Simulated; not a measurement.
# Single-point calculation, with input and output: TaRu

TaRu (Cm, 2 atoms in the cell), computed with DFT r2SCAN, scalar-relativistic, plane waves, PAW, no spin polarisation.

The structure derives from an entry of the Crystallography Open Database. It belongs to a series of runs on one base structure; here: atom 1 (Ta) moved by (-0.100, -0.200) A along [1 1 0] and z. Figures and captions count atoms from 1; the log counts them from 0 in places.

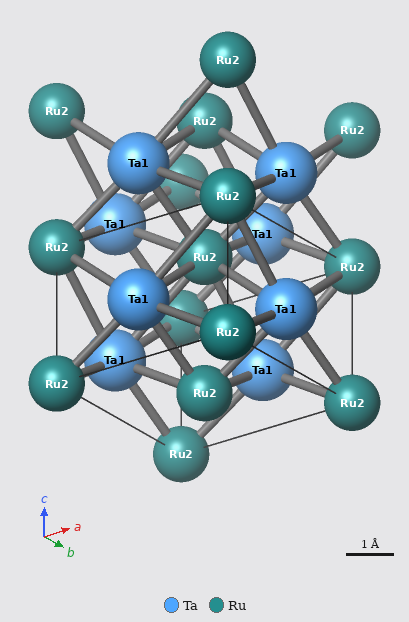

Fig. 1: The input geometry (ball-and-stick view of the cell 2 times as large as that of the calculation, set on its symmetry axes, repeated 1 × 1 × 2, seen at an oblique angle; atoms are numbered from 1 in the order of the input). An atom can appear more than once, as a periodic image.

**Input**
```yaml
crystal:
  lattice:
    - [3.187, 0.0, 0.0]
    - [0.0, 3.187, 0.0]
    - [0.0, 0.0, 3.187]
  atoms:
    - { symbol: Ta, position: [0.4778127775, 0.4778127775, 0.437245058] }
    - { symbol: Ru, position: [0.0, 0.0, 0.0] }
basis:
  ecutwfc: 500
kpoints:
  mp_grid: { grid: [16, 16, 16] }
hamiltonian:
  xc: r2scan
scf:
  occupations: { method: gaussian, width: 0.15 }
output:
  forces: true
  stress: true
  eigenvalues: true
```

Hardware: 1 thread of Arm Neoverse V1, 24 GiB of memory available, shared host.

Launched with:
```bash
dft run input.yaml --threads 1 --pin off --max-ram 2560MiB --backend cpu --events-out ev --progress --plain --runs-dir out
```

**The program's output**
```
Engine: dft, aarch64-unknown-linux-gnu
Pseudopotentials: kind: paw
Pseudopotential: Ta, paw, valence charge 13, recommended cutoff 500 eV (meta_gga), Ta.paw
Pseudopotential: Ru, paw, valence charge 16, recommended cutoff 500 eV (meta_gga), Ru.paw
Functional definition: r2SCAN
  parameter k0 = 0.174
  parameter k1 = 0.065
  parameter a1 = 4.9479
  exchange = r2scan_x(k0 = k0, k1 = k1, a1 = a1)
  correlation = r2scan_c
Crystal: 2 atoms, lattice volume = 32.370 Å³
Basis set: ecut = 500 eV, 799 PW (Γ), exchange–correlation on 96×96×96 points (64 copies of the dense FFT grid, shifted against one another)
Bands: 19, of which v1, the nominal top of the filled ones, is band 15 counted from 1 (14 counted from 0)
Symmetry: 2 space group operations
Space group: Cm (ITA 8), of the structure as read, at distance tolerance 3.2e-5 Å
k-points: 1098 of 4096 (time reversal used)
Non-local potential: Ta, projectors of the file, l = 0: 3, l = 1: 2, l = 2: 2, l = 3: 1
Non-local potential: Ru, projectors of the file, l = 0: 3, l = 1: 2, l = 2: 2, l = 3: 1
PAW form: soft (Blöchl's): semilocal exchange-correlation on the pseudo side does not see the compensation charge
PAW frozen core: Ta, regenerated for the run's functional (the file was generated under x = pbe(κ = 0.804, μ = 0.2195149727645171), c = pbe(β = 0.06672455060314922))
PAW frozen core: Ru, regenerated for the run's functional (the file was generated under x = pbe(κ = 0.804, μ = 0.2195149727645171), c = pbe(β = 0.06672455060314922))
PAW one-centre angular grid: Ta, 590 points (default); XC on 160 Gauss nodes
PAW one-centre angular grid: Ru, 590 points (default); XC on 160 Gauss nodes
Initial density: superposition of atomic densities (neutral atoms: chi_scale 0, normalization atom), corrected by the library's trained network
Initial wavefunctions: pseudopotential atomic-orbital guess
Functional: x = r2scan, c = r2scan; τ floored in thin density (d = 2e-4 eV/Å³)
SCF iter   1: F=—  HF=-15835.522077 eV  |F-HF|=—  |Δ(HF+E_count)|=         —  Δρ=1.18e-2  dr2=3.16e-2  dr2_τ=3.60e-2  ethr=1.77e-3  ⟨swp⟩=5.0  Hψ=90748  notcnv=0
preconditioner: auto → none  [metal: Δε(μ)=0.001 eV  Ē_g=5.787 eV  σ=0.150 eV  W_gap=0.00  n_scr=6 (ndim 8)  ℏωp=23.5 eV  f_vac=0.000  D(μ)=2.88/eV (n_scr^D=32)  sad-step TF]
SCF iter   2: F=—  HF=-15835.539634 eV  |F-HF|=—  |Δ(HF+E_count)|=   1.76e-2  Δρ=6.90e-3  dr2=2.32e-2  dr2_τ=3.60e-3  ethr=1.09e-4  ⟨swp⟩=2.6  Hψ=44039  notcnv=0
SCF iter   3: F=—  HF=-15835.538644 eV  |F-HF|=—  |Δ(HF+E_count)|=   9.90e-4  Δρ=5.22e-3  dr2=6.33e-3  dr2_τ=8.40e-4  ethr=7.98e-5  ⟨swp⟩=1.7  Hψ=23735  notcnv=0
SCF iter   4: F=—  HF=-15835.538792 eV  |F-HF|=—  |Δ(HF+E_count)|=   1.48e-4  Δρ=1.83e-3  dr2=7.61e-4  dr2_τ=2.56e-5  ethr=2.18e-5  ⟨swp⟩=1.0  Hψ=20872  notcnv=0
SCF iter   5: F=—  HF=-15835.538845 eV  |F-HF|=—  |Δ(HF+E_count)|=   5.38e-5  Δρ=3.06e-4  dr2=1.19e-5  dr2_τ=1.50e-6  ethr=2.62e-6  ⟨swp⟩=1.4  Hψ=23561  notcnv=0
SCF iter   6: F=—  HF=-15835.538857 eV  |F-HF|=—  |Δ(HF+E_count)|=   1.20e-5  Δρ=1.05e-4  dr2=5.11e-6  dr2_τ=3.64e-7  ethr=4.10e-8  ⟨swp⟩=2.1  Hψ=29801  notcnv=0
SCF iter   7: F=—  HF=-15835.538857 eV  |F-HF|=—  |Δ(HF+E_count)|=   4.28e-8  Δρ=3.38e-5  dr2=5.75e-7  dr2_τ=8.77e-9  ethr=1.76e-8  ⟨swp⟩=1.0  Hψ=20849  notcnv=0
SCF iter   8: F=-15835.538857 eV  HF=-15835.538857 eV  |F-HF|=6.55e-10  |Δ(HF+E_count)|=   8.80e-9  Δρ=4.14e-6  dr2=2.57e-9  dr2_τ=9.06e-10  ethr=3.45e-10  ⟨swp⟩=4.8  Hψ=74924  notcnv=0
SCF 1 converged in 8 iterations: F = -15835.538857 eV  dr2 = 2.57e-9
  greatest PAW one-centre occupation: 0.998 electrons in one spin orbital (limit 2), on the Ta atom at site 0 (counted from 0), in its partial waves of l = 0
SCF converged after 8 iterations
Free energy (F): -15835.538857 eV
Harris-Foulkes:  -15835.538857 eV  (|F-HF|=6.55e-10)
Internal energy: -15835.506378 eV  (E = F + TS)
E sigma→0 (E₀):  -15835.522618 eV
Entropy (-TS):   -0.032480 eV (-16.240 meV/atom)
Fermi energy:    20.999533 eV
--- Per-component energies (eV) ---
  E_band       = -216.660713
  E_kinetic    = 880.485600
  E_local      = -1980.849649  (includes V_loc(G=0)·N_el)
  E_nonlocal   = 357.593080
  E_hartree    = 666.904301
  E_xc         = -388.464456
  E_vxc        = -488.720531  (∫ρ·V_xc dr)
  E_paw        = -11901.955290  (= ΣΔE_a)
  E_vpaw       = -349.016593  (= ΣTr[D̂ρ^β])
  E_aug_tail   = 0.000167  (compensation charges beyond the density's cutoff)
  E_vtau       = 30.038783  (kinetic-family band-sum trace: ∫τ·v_τ [+ j·A + Jᵃ·Aᵃ] dr)
  E_ewald      = -3468.152895
  E_core_change = -1.067236  (= ΣΔE_core)
  E_smearing   = -0.032480  (= −TS)
  E_closure    = 0.000000  (closes the sum)
  Σ components = -15835.538857   (vs F -15835.538857, Δ=0.00e0)
--- Forces (eV/Å), atoms counted from 1 ---
  atom   1  Ta     0.35785742     0.35785742     0.94887676
  atom   2  Ru    -0.35785399    -0.35785399    -0.94893226
  max |Σ_I F_I| component: 5.55e-5 eV/Å
--- Stress (GPa, compression-positive) ---
       -3.082039       0.283859       0.755477
        0.283859      -3.082039       0.755477
        0.755477       0.755477      -6.086819
  P = ⅓ Tr σ = -4.0836 GPa (-40.836 kbar)
--- Band table (eV; the first three rows and the last of 1098) ---
  k-point 0: bands = ["-54.3950", "-49.4863", "-23.6217", "-23.5981", "-23.5660", "-15.1898", "-15.1761", "-15.1761", "11.8216", "14.8566", "15.0417", "18.3051", "18.6195", "18.6199", "21.7379", "22.2097", "24.9151", "24.9276", "25.3507"]
  k-point 1: bands = ["-54.3946", "-49.4859", "-23.6219", "-23.5974", "-23.5690", "-15.2028", "-15.1762", "-15.1760", "11.9112", "14.8978", "15.1079", "18.3222", "18.6075", "18.6154", "21.7711", "22.1001", "24.6734", "24.6771", "25.2575"]
  k-point 2: bands = ["-54.3936", "-49.4849", "-23.6232", "-23.5954", "-23.5766", "-15.2397", "-15.1761", "-15.1758", "12.1751", "15.0200", "15.2966", "18.3631", "18.5754", "18.6143", "21.7906", "21.8626", "24.0593", "24.0924", "25.0777"]
  k-point 1097: bands = ["-54.3695", "-49.4501", "-23.7085", "-23.6843", "-23.6496", "-15.4612", "-15.4446", "-15.4444", "16.9552", "16.9568", "16.9704", "17.9859", "18.0623", "18.1125", "20.7318", "20.7531", "25.4694", "25.5004", "28.0590"]
```

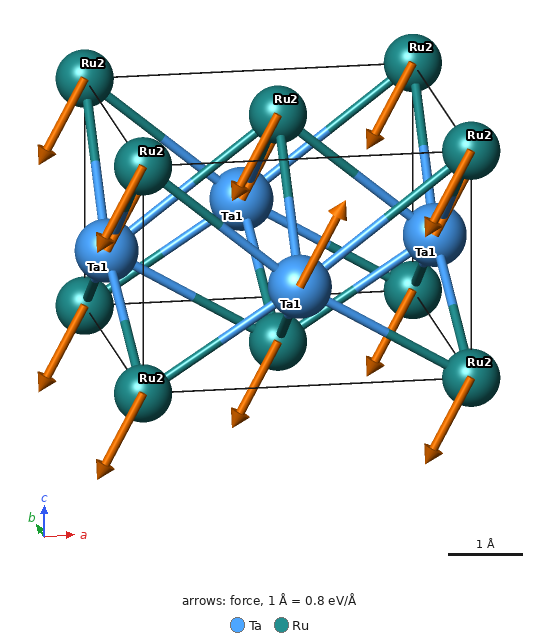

Fig. 2: Forces on the atoms as orange arrows (ball-and-stick view of the cell 2 times as large as that of the calculation, set on its symmetry axes, seen slightly off an axis; atoms are numbered from 1 in the order of the input). The largest act on Ru2 (1.08 eV/Å); Ta1 (1.08 eV/Å). The geometry is not a stationary point of this energy.

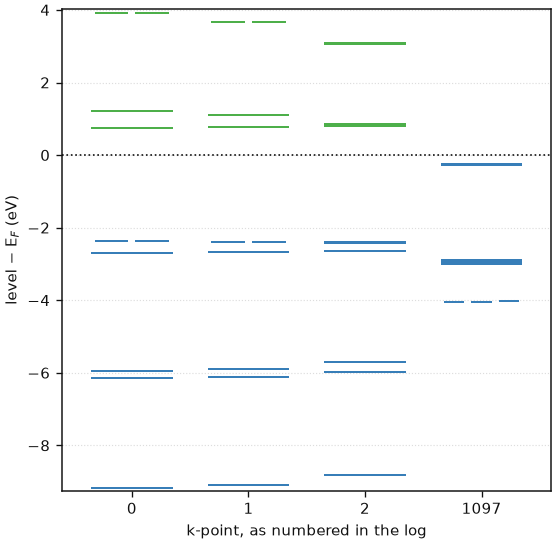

Fig. 3: Kohn–Sham levels near the Fermi level (dotted) at the few k-points that the log prints; levels within 0.02 eV of each other stand side by side. The system is metallic on the full mesh.

**Results in brief**

| quantity | value |
| --- | --- |
| outcome | converged |
| space group (tolerance 0.01 Å) | Cm (8) |
| electrons treated | 29 |
| free energy | −15835.5389 eV |
| Fermi energy | 21.000 eV |
| gap on the k-point mesh | none (metallic) |
| pressure | −4.08 GPa |
| largest force (length of the vector) | 1.075 eV/Å |
| wall time | 2.1 min |
| peak memory | 1.1 GiB |

**Remarks**

Spin–orbit coupling is left out, which matters for Ta.
